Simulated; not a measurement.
**HfO2 (P2_1/c): the host for defect calculations**

Before any defect goes in: HfO2 (P2_1/c) at rest, and how it screens a charge.

Program: an electronic-structure code. Level of theory: plane-wave PAW DFT, PBEsol; relaxation of the host's cell and atoms; PAW set soft_1, in the first sound run; inputs show where later runs differ. Results are calculated unless marked as measured.

### 1. Starting point

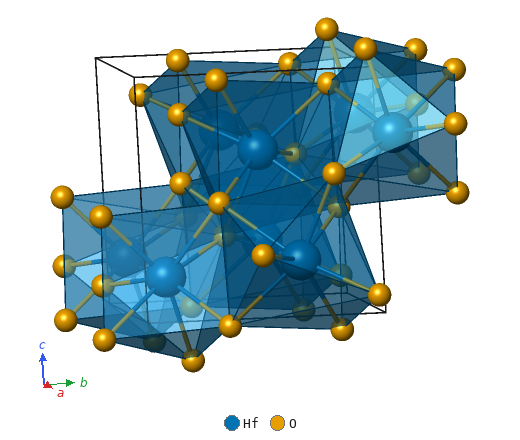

Start, viewed slightly off an axis; hafnium blue, oxygen orange. 2×1×1 cells are drawn. Some periodic images of atoms are drawn too.

### 2. Host cell relaxation

Cell and atoms are relaxed together, until forces and stress fall under their thresholds.

cell/input.yaml reads:

```yaml
crystal:
  lattice:
    - [5.094175, 0.0, 0.0]
    - [0.0, 5.1506447, 0.0]
    - [-0.876169, 0.0, 5.2029535]
  atoms:
    - { symbol: Hf, position: [0.27613578, 0.45806468, 0.70790733] }
    - { symbol: Hf, position: [0.72386422, 0.95806468, 0.79209267] }
    - { symbol: Hf, position: [0.72386422, 0.54193532, 0.29209267] }
    - { symbol: Hf, position: [0.27613578, 0.04193532, 0.20790733] }
    - { symbol: O, position: [0.44799782, 0.74252595, 0.97857799] }
    - { symbol: O, position: [0.55200218, 0.24252595, 0.52142201] }
    - { symbol: O, position: [0.55200218, 0.25747405, 0.02142201] }
    - { symbol: O, position: [0.44799782, 0.75747405, 0.47857799] }
    - { symbol: O, position: [0.06836078, 0.33075888, 0.34625278] }
    - { symbol: O, position: [0.93163922, 0.83075888, 0.15374722] }
    - { symbol: O, position: [0.93163922, 0.66924112, 0.65374722] }
    - { symbol: O, position: [0.06836078, 0.16924112, 0.84625278] }
basis:
  ecutwfc: 420
  xc_grid: 2
hamiltonian:
  xc: pbesol
  pseudopotentials: { kind: paw, paw: { folder: soft_1 }, xc_functional: pbe }
kpoints:
  mp_grid: { grid: [6, 6, 6] }
scf:
  occupations: { method: fixed }
  max_iter: 100
relax:
  f_tol: 0.005
  max_steps: 60
  cell: {}
output:
  forces: true
  stress: true
checkpoint:
  write: "../cell.run"
  compress: false
  write_wavefunctions: false
  write_every: 100000
```

Command:

```console
dft run input.yaml --threads 32 --pin off --max-ram 84787MiB --backend cuda --events-out ev --progress --plain --runs-dir out --max-vram 78GiB
```

Numbers of over 12 decimals in the logs are rounded to 6 here.

What it wrote:

```text
[... repeated set-up lines and file paths are left out, and long positions are rounded to six places ...]
Engine: dft, aarch64-unknown-linux-gnu
Pseudopotentials: kind: paw
Pseudopotential: Hf, paw, valence charge 26, recommended cutoff 420 eV (normal), soft_1/Hf.paw
Pseudopotential: O, paw, valence charge 6, recommended cutoff 420 eV (normal), soft_1/O.paw
Functional definition: PBEsol
  exchange = pbesol_x
  correlation = pbesol_c
[...]
Crystal: 12 atoms, lattice volume = 136.517 Å³
Basis set: ecut = 420 eV, 2677 PW (Γ), exchange–correlation on 72×72×72 points (8 copies of the dense FFT grid, shifted against one another)
Bands: 92, of which v1, the nominal top of the filled ones, is band 76 counted from 1 (75 counted from 0)
Symmetry: 4 space group operations
Space group: P21/c (ITA 14), of the structure as read, at distance tolerance 5.1e-5 Å
k-points: 80 of 216
Non-local potential: Hf, projectors of the file, l = 0: 3, l = 1: 2, l = 2: 2, l = 3: 3
Non-local potential: O, projectors of the file, l = 0: 2, l = 1: 2, l = 2: 1
PAW form: soft (Blöchl's): semilocal exchange-correlation on the pseudo side does not see the compensation charge
PAW frozen core: Hf, regenerated for the run's functional, and the local potential with it (the file was generated under x = pbe(κ = 0.804, μ = 0.219515), c = pbe(β = 0.066725))
PAW frozen core: O, regenerated for the run's functional, and the local potential with it (the file was generated under x = pbe(κ = 0.804, μ = 0.219515), c = pbe(β = 0.066725))
PAW one-centre angular grid: Hf, 590 points (default); XC on 64 Gauss nodes
PAW one-centre angular grid: O, 110 points (default); XC on 64 Gauss nodes
Initial density: superposition of atomic densities (chi_scale 0.1, normalization cell, long waves kept (reshape's long-wave potential 0.02 eV rms))
Initial wavefunctions: pseudopotential atomic-orbital guess
[...]
Functional: x = pbesol(κ = 0.804, μ = 0.123457), c = pbesol(β = 0.046)
SCF iter   1: F=—  HF=-66907.275760 eV  |Δ(HF+E_count)|=         —  Δρ=9.31e-2  dr2=9.67e0  Hψ=20270
preconditioner: auto → Resta (q_TF=auto, 2.778 Å⁻¹)  ε∞=4.9  [insulator: Δε(μ)=3.037 eV  Ē_g=19.246 eV  n_scr=48 (ndim 8)  ℏωp=38.1 eV  f_vac=0.007  ε∞_Penn≈4.9]
SCF iter   2: F=—  HF=-66905.036464 eV  |Δ(HF+E_count)|=    2.24e0  Δρ=4.19e-2  dr2=2.25e0  Hψ=14402
[...]
SCF iter  11: F=-66904.250994 eV  HF=-66904.250994 eV  |Δ(HF+E_count)|=   1.60e-7  Δρ=3.44e-6  dr2=1.66e-8  Hψ=30186
SCF 1 converged in 11 iterations: F = -66904.250994 eV  dr2 = 1.66e-8
  greatest PAW one-centre occupation: 0.999 electrons in one spin orbital (limit 2), on the Hf atom at site 2 (counted from 0), in its partial waves of l = 3
relax step   1: F+E_penalty+E_count = -66904.25099371 eV  Δ(F+E_penalty+E_count) = +0.000e0 eV  max|allowed force component| = 1.530e-1 eV/Å  Δτ_max = 0.0000 Å  P = +1.784 GPa  Ω = 136.517 Å³  (11 SCF iters, dr2 threshold 1.00e-7 eV, accepted)
[... the SCF cycles and remarks between the steps are left out from here to the last step ...]
relax step   2: F+E_penalty+E_count = -66904.25417457 eV  Δ(F+E_penalty+E_count) = -3.181e-3 eV  max|allowed force component| = 4.125e-2 eV/Å  Δτ_max = 0.0070 Å  P = -0.336 GPa  Ω = 137.526 Å³  energy of the carried Pulay correction = -3.512e-3 eV  (7 SCF iters, dr2 threshold 1.20e-6 eV, accepted)
relax step   3: F+E_penalty+E_count = -66904.25546800 eV  Δ(F+E_penalty+E_count) = -1.293e-3 eV  max|allowed force component| = 1.813e-2 eV/Å  Δτ_max = 0.0037 Å  P = -0.118 GPa  Ω = 137.425 Å³  energy of the carried Pulay correction = -3.160e-3 eV  (5 SCF iters, dr2 threshold 5.72e-7 eV, accepted)
relax step   4: F+E_penalty+E_count = -66904.25729935 eV  Δ(F+E_penalty+E_count) = -1.831e-3 eV  max|allowed force component| = 2.243e-2 eV/Å  Δτ_max = 0.0252 Å  P = -0.033 GPa  Ω = 137.239 Å³  energy of the carried Pulay correction = -2.517e-3 eV  (7 SCF iters, dr2 threshold 1.23e-7 eV, accepted)
relax step   5: F+E_penalty+E_count = -66904.25800266 eV  Δ(F+E_penalty+E_count) = -7.033e-4 eV  max|allowed force component| = 1.418e-2 eV/Å  Δτ_max = 0.0217 Å  P = -0.077 GPa  Ω = 137.121 Å³  energy of the carried Pulay correction = -2.105e-3 eV  (7 SCF iters, dr2 threshold 3.15e-8 eV, accepted)
relax step   6: F+E_penalty+E_count = -66904.25822769 eV  Δ(F+E_penalty+E_count) = -2.250e-4 eV  max|allowed force component| = 1.896e-3 eV/Å  Δτ_max = 0.0060 Å  P = +0.002 GPa  Ω = 137.124 Å³  energy of the carried Pulay correction = -2.117e-3 eV  (5 SCF iters, dr2 threshold 1.80e-7 eV, accepted)
[...]
iter 1 solved again at ethr=5.09e-8 eV; its pass at ethr=3.10e-3 eV (dr2=7.74e-5 eV) is discarded
SCF iter   1: F=—  HF=-66904.259370 eV  |Δ(HF+E_count)|=         —  Δρ=1.44e-4  dr2=9.42e-7  Hψ=44410
[...]
SCF iter   2: F=—  HF=-66904.260391 eV  |Δ(HF+E_count)|=   1.02e-3  Δρ=7.32e-5  dr2=2.93e-7  Hψ=12831
SCF iter   3: F=—  HF=-66904.260422 eV  |Δ(HF+E_count)|=   3.13e-5  Δρ=1.08e-5  dr2=4.44e-8  Hψ=10791
SCF iter   4: F=—  HF=-66904.260422 eV  |Δ(HF+E_count)|=   3.92e-7  Δρ=1.93e-6  dr2=3.10e-9  Hψ=11725
SCF iter   5: F=—  HF=-66904.260422 eV  |Δ(HF+E_count)|=   1.14e-8  Δρ=8.66e-7  dr2=1.05e-9  Hψ=12046
SCF iter   6: F=-66904.260422 eV  HF=-66904.260422 eV  |Δ(HF+E_count)|=   1.18e-9  Δρ=2.27e-7  dr2=4.09e-11  Hψ=42877
SCF 7 converged in 6 iterations: F = -66904.260422 eV  dr2 = 4.09e-11
relax step   7: F+E_penalty+E_count = -66904.26042247 eV  Δ(F+E_penalty+E_count) = -2.195e-3 eV  max|allowed force component| = 2.029e-3 eV/Å  Δτ_max = 0.0000 Å  P = +0.032 GPa  Ω = 137.124 Å³  stress off target by 4.59e-2 GPa  SCF on the basis re-selected at this cell (its energy is not comparable with the rows above)  (6 SCF iters)
basis re-selected at this cell: Δ(F+E_penalty+E_count) = -2.195e-3 eV, ΔP = +0.030 GPa vs the last step (what re-selecting the basis moved, of the pressure what is left beyond the Pulay correction that the steps carried, after the strain that the cell walked [...]
SCF converged after 6 iterations
Free energy (F): -66904.260422 eV
Harris-Foulkes:  -66904.260422 eV  (|F-HF|=5.82e-11)
Internal energy: -66904.260422 eV  (E = F + TS)
E sigma→0 (E₀):  -66904.260422 eV
Fermi energy:    12.995809 eV
--- Per-component energies (eV) ---
  E_band       = -157.874753
  E_kinetic    = 2971.047500
  E_local      = -29481.915057  (includes V_loc(G=0)·N_el)
  E_nonlocal   = 705.730848
  E_hartree    = 14002.751009
  E_xc         = -1623.480972
  E_vxc        = -1743.989867  (∫ρ·V_xc dr)
  E_paw        = -31573.299200  (= ΣΔE_a)
  E_vpaw       = -614.256213  (= ΣTr[D̂ρ^β])
  E_aug_tail   = 0.006528  (compensation charges beyond the density's cutoff)
  E_ewald      = -21910.387605
  E_core_change = 5.286528  (= ΣΔE_core)
  E_smearing   = -0.000000  (= −TS)
  E_closure    = -0.000000  (closes the sum)
  Σ components = -66904.260422   (vs F -66904.260422, Δ=0.00e0)
--- Forces (eV/Å), atoms counted from 1 ---
  atom   1  Hf     0.00005451     0.00202909    -0.00041263
  atom   2  Hf    -0.00005451     0.00202909     0.00041263
  atom   3  Hf    -0.00005451    -0.00202909     0.00041263
  atom   4  Hf     0.00005451    -0.00202909    -0.00041263
  atom   5  O     -0.00092667     0.00023483     0.00003403
  atom   6  O      0.00092667     0.00023483    -0.00003403
  [... 6 more lines of this table ...]
  max |Σ_I F_I| component: 0.00e0 eV/Å
--- Stress (GPa, compression-positive) ---
        0.027230       0.000000      -0.005374
        0.000000       0.045923       0.000000
       -0.005374       0.000000       0.022487
  P = ⅓ Tr σ = 0.0319 GPa (0.319 kbar)
--- Band table (eV; the first three rows and the last of 80) ---
  k-point 0: bands = ["-47.2754", "-47.2539", "-47.2506", "-47.2496", "-16.3935", "-16.3614", "-16.3377", "-16.1259", "-16.0641", [... rest cut ...]
  k-point 1: bands = ["-47.2738", "-47.2549", "-47.2506", "-47.2501", "-16.3752", "-16.3316", "-16.3237", "-16.1500", "-16.0829", [... rest cut ...]
--- Relaxed structure (6 steps of the walk, 6 accepted, 1 SCFs on fresh bases) ---
  F+E_penalty+E_count = -66904.26042247 eV   max|allowed force component| = 2.029e-3 eV/Å   (the final SCF, on the basis selected at the relaxed cell)
  cell:  # Å, volume = 137.1243 Å³
    - [5.096063, 0.0, -0.00164996]
    - [0.0, 5.177530, 0.0]
    - [-0.878179, 0.0, 5.197337]
  atoms:
    - { symbol: Hf, position: [0.277155, 0.457022, 0.708187] }
    - { symbol: Hf, position: [0.722845, 0.957022, 0.791813] }
    - { symbol: Hf, position: [0.722845, 0.542978, 0.291813] }
    - { symbol: Hf, position: [0.277155, 0.042978, 0.208187] }
    - { symbol: O, position: [0.447132, 0.741797, 0.980022] }
    - { symbol: O, position: [0.552868, 0.241797, 0.519978] }
  [... 6 more lines of this table ...]
```

Elapsed: 7.1 s, on 1 × NVIDIA GB200 with 32 threads of Arm Neoverse V2, shared host; peak memory 1.1 GiB; 26 s of CPU time.

Step by step:

| step | energy less that of the first step (eV) | largest force component (eV/Å) | pressure (GPa) | volume (Å³) |
| --- | --- | --- | --- | --- |
| 1 | 0.0000 | 0.1530 | 1.78 | 136.52 |
| 2 | -0.0032 | 0.0412 | -0.34 | 137.53 |
| 3 | -0.0045 | 0.0181 | -0.12 | 137.42 |
| 4 | -0.0063 | 0.0224 | -0.03 | 137.24 |
| 5 | -0.0070 | 0.0142 | -0.08 | 137.12 |
| 6 | -0.0072 | 0.0019 | 0.00 | 137.12 |
| 7* | -0.0094 | 0.0020 | 0.03 | 137.12 |

Relaxation steps marked * repeat the geometry before them on a plane-wave basis chosen anew for their cell, so energy and pressure can jump there.

The run keeps the 4 symmetry operations that it works with, so distortions that break them were not tested.

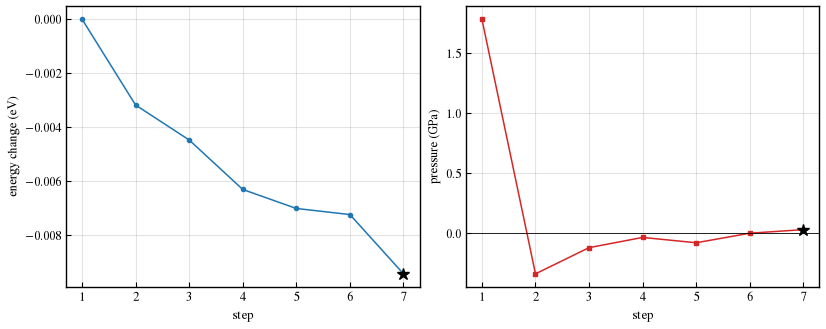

Energy and pressure along the relaxation. Stars mark steps on a basis chosen anew.

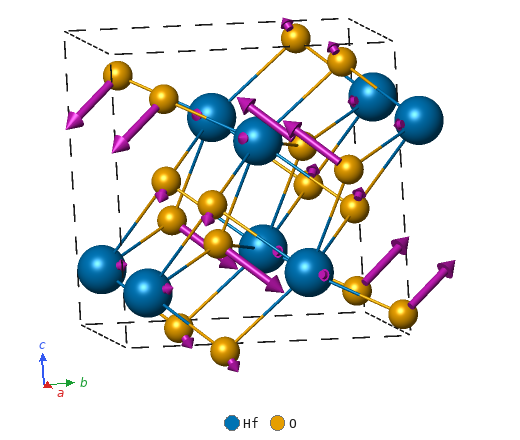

Displacements in the relaxation, exaggerated, measured against the changing cell; the longest in the cell stands for 0.05 Å. 2×1×1 cells are drawn.

| cell as run | before | after | change |
| --- | --- | --- | --- |
| a (Å) | 5.094 | 5.096 | +0.0 % |
| b (Å) | 5.151 | 5.178 | +0.5 % |
| c (Å) | 5.276 | 5.271 | -0.1 % |
| β (°) | 99.56 | 99.61 | +0.1 % |
| volume (Å³/atom) | 11.38 | 11.43 | +0.4 % |

The atoms that moved most (Å, as changes of fractional coordinates times the final cell):

| atom | dx | dy | dz | length |
| --- | --- | --- | --- | --- |
| O10 | -0.020 | 0.035 | 0.028 | 0.049 |
| O9 | 0.020 | 0.035 | -0.028 | 0.049 |
| O12 | 0.020 | -0.035 | -0.028 | 0.049 |
| O11 | -0.020 | -0.035 | 0.028 | 0.049 |
| O8 | -0.006 | 0.004 | 0.007 | 0.010 |
| O5 | -0.006 | -0.004 | 0.007 | 0.010 |
| O7 | 0.006 | 0.004 | -0.007 | 0.010 |
| O6 | 0.006 | -0.004 | -0.007 | 0.010 |

This step gave:

* pressure: 0.03188 GPa

The relaxation ends with a largest force component of 0.0020 eV/Å and a pressure of 0.03 GPa.

### 3. Dielectric tensors of the host

The response to a uniform electric field gives the electronic dielectric tensor.

This step: plane-wave PAW DFPT, PBEsol; dielectric tensors, Born charges and zone-centre modes of the host; PAW set soft_1.

eps/input.yaml reads:

```yaml
crystal:
  lattice:
    - [5.0960628966, 0.0, -0.0016499638]
    - [0.0, 5.1775298282, 0.0]
    - [-0.8781789037, 0.0, 5.197337419]
  atoms:
    - { symbol: Hf, position: [0.2771546146, 0.4570218243, 0.70818701] }
    - { symbol: Hf, position: [0.7228453854, 0.9570218243, 0.79181299] }
    - { symbol: Hf, position: [0.7228453854, 0.5429781757, 0.29181299] }
    - { symbol: Hf, position: [0.2771546146, 0.0429781757, 0.20818701] }
    - { symbol: O, position: [0.4471316577, 0.7417965525, 0.9800217198] }
    - { symbol: O, position: [0.5528683423, 0.2417965525, 0.5199782802] }
    - { symbol: O, position: [0.5528683423, 0.2582034475, 0.0199782802] }
    - { symbol: O, position: [0.4471316577, 0.7582034475, 0.4800217198] }
    - { symbol: O, position: [0.0712948959, 0.3374658308, 0.3407824699] }
    - { symbol: O, position: [0.9287051041, 0.8374658308, 0.1592175301] }
    - { symbol: O, position: [0.9287051041, 0.6625341692, 0.6592175301] }
    - { symbol: O, position: [0.0712948959, 0.1625341692, 0.8407824699] }
basis:
  ecutwfc: 420
hamiltonian:
  xc: pbesol
  pseudopotentials: { kind: paw, paw: { folder: soft_1 }, xc_functional: pbe }
kpoints:
  mp_grid: { grid: [5, 5, 5] }
scf:
  occupations: { method: fixed }
  max_iter: 100
phonons:
  method: dfpt
  dielectric: true
  rigid_motions: translations
```

What it wrote:

```text
[...]
Crystal: 12 atoms, lattice volume = 137.124 Å³
Basis set: ecut = 420 eV, 2689 PW (Γ), exchange–correlation on 72×72×72 points (8 copies of the dense FFT grid, shifted against one another)
Bands: 92, of which v1, the nominal top of the filled ones, is band 76 counted from 1 (75 counted from 0)
Symmetry: 4 space group operations
k-points: 63 of 125 (irreducible under 1 space group operation, time reversal used)
[...]
SCF iter   1: F=—  HF=-66907.277756 eV  |Δ(HF+E_count)|=         —  Δρ=9.33e-2  dr2=9.75e0  Hψ=16523
[...]
SCF iter   2: F=—  HF=-66905.030026 eV  |Δ(HF+E_count)|=    2.25e0  Δρ=4.16e-2  dr2=2.23e0  Hψ=11661
[...]
SCF iter  14: F=-66904.260385 eV  HF=-66904.260385 eV  |Δ(HF+E_count)|=  7.28e-11  Δρ=2.12e-7  dr2=4.36e-11  Hψ=42125
SCF 1 converged in 14 iterations: F = -66904.260385 eV  dr2 = 4.36e-11
[...]
the response reads at least the filled bands of the reference SCF and the lowest empty band at each k-point, and that SCF's band table does not vouch for those bands. The notice of the band table in this run's record says why
[...]
NSCF: frozen V_eff on 1 k-points
[...]
concurrent solve slots: 20 of 32 are kept, ahead of what memory takes: no pass of the eigensolver takes more rounds on 20
[...]
DFPT response loops at q = (0, 0, 0) (fractional): preconditioner auto → Resta (q_TF=auto, 2.776 Å⁻¹)  ε∞=3.9 (no band partly filled); β = 1.00, the filter's whole step (`scf.mixing.beta` (0.50) is not read by the response loops at its default; [...]
[...]
DFPT response loops at Γ: preconditioner auto → Resta (q_TF=auto, 2.776 Å⁻¹)  ε∞=3.9 (no band partly filled); β = 1.00, the filter's whole step (`scf.mixing.beta` (0.50) is not read by the response loops at its default; [...]
[...]
SCF 1 converged in 5 iterations: F = -66903.978632 eV  dr2 = 8.55e-8
[...]
SCF converged after 14 iterations
[...]
246.25      1             0.2715
        249.50      1             0.0000
        249.86      1            16.8962
        309.66      1            63.3040
        324.39      1             0.0000
        325.38      1             0.0000
        331.22      1            26.1867
        343.08      1            36.8957
        376.31      1             0.0000
        385.35      1            42.3848
        390.98      1             0.0000
        400.53      1            28.4731
        482.18      1             0.0000
        489.64      1            13.4309
        500.51      1             0.0000
        501.82      1            19.8667
        537.93      1             0.0000
        557.07      1             0.0000
        591.46      1            13.4933
        617.07      1             0.0000
        641.22      1             0.0456
        651.68      1             0.0000
        718.58      1            15.6007
        755.52      1             0.0000
  optical modes at Γ + LO–TO along q̂ = [1.0000, 0.0000, 0.0000]:
      ω (cm⁻¹)  modes    IR ((D/Å)²/amu)
        116.31      1             0.0000
        126.95      1             0.0000
        129.57      1             0.0373
        130.17      1             0.0000
        143.74      1             0.0000
        162.96      1             0.0000
        179.02      1             0.8567
        238.21      1             0.0000
        244.96      1             5.4518
        246.95      1             1.3765
        249.50      1             0.0000
        249.86      1            16.8962
        324.39      1             0.0000
        325.38      1             0.0000
        331.04      1            22.1609
        343.08      1            36.8957
[...]
optical modes at Γ + LO–TO along q̂ = [0.0000, 1.0000, 0.0000]:
      ω (cm⁻¹)  modes    IR ((D/Å)²/amu)
[...]
optical modes at Γ + LO–TO along q̂ = [0.0000, 0.0000, 1.0000]:
      ω (cm⁻¹)  modes    IR ((D/Å)²/amu)
[...]
489.64      1            13.4309
        495.90      1            19.6809
        500.51      1             0.0000
        537.93      1             0.0000
        557.07      1             0.0000
        591.46      1            13.4933
        617.07      1             0.0000
        632.38      1            77.0506
        641.22      1             0.0456
        651.68      1             0.0000
        720.98      1            18.0889
        755.52      1             0.0000
```

The job ended after 28 s (1 × NVIDIA GB200 with 32 threads; peak memory 4.2 GiB; 3.8 min of CPU time).

In the SCF lines HF is the Harris–Foulkes energy and dr2 the Hartree energy of the density residual, in eV; the loop may stop once dr2 is under the threshold and the program's other checks hold. Hψ counts applications of the Hamiltonian.

Electronic dielectric tensor:

```
5.04 0.00 0.14
0.00 5.07 0.00
0.14 0.00 4.75
```

Static dielectric tensor:

```
20.65  0.00  1.35
 0.00 18.84  0.00
 1.35  0.00 15.26
```

The principal values of the electronic dielectric tensor are 4.69, 5.07 and 5.10. The principal values of the static dielectric tensor are 14.94, 18.84 and 20.97.

(Continued in part 2 of 2.)

[Logs are printed without paths, hosts, clocks, repeated set-up lines and the standing remarks that a program may print on its own settings, such as how far it seeks lower states.]

[Hosts, paths, dates, database ids (printed as entryN), source tags and the programs' standing remarks are cut or masked in the printed files.]

[Runs of the host that timed out are not shown.]

[For some hosts the program warned that the k-mesh of the response run may be too coarse for force constants and the static dielectric constant; such warnings are not always shown.]
